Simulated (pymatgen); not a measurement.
# Ba₂LiGe₃: powder lines of still and of vibrating atoms

Ba₂LiGe₃ in the orthorhombic space group Fddd, a = 8.895 Å, b = 15.456 Å and c = 19.690 Å (computed by DFT). The lines were computed for Cu Kα radiation (1.5418 Å) by kinematic theory, once with the atoms at rest and then with B factors that average 1.29 Å², 2.58 Å² and 5.16 Å². Each pattern is scaled to its strongest line; the right panel compares each line with its height for atoms at rest, relative to the line at the lowest angle.

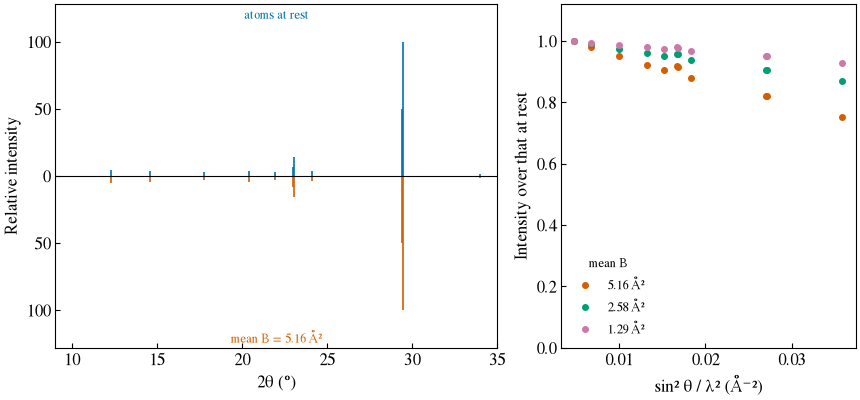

Thermal motion leaves every line where it is and weakens it by exp(−2B sin² θ/λ²), the more the higher the angle. (206) at 33.95°, the line at the highest angle that all runs share, keeps 75 % of its intensity when B averages 5.16 Å², measured against (111) at 12.33°. The formula with that mean B gives 73 %. Whether Ba₂LiGe₃ takes this structure at room conditions isn't tested here.

What the underlying runs cost (pymatgen, X-ray powder pattern, Ba2LiGe3): 4 runs, 1.1 to 1.2 s each, on 1 thread of Arm Neoverse V2, shared host.
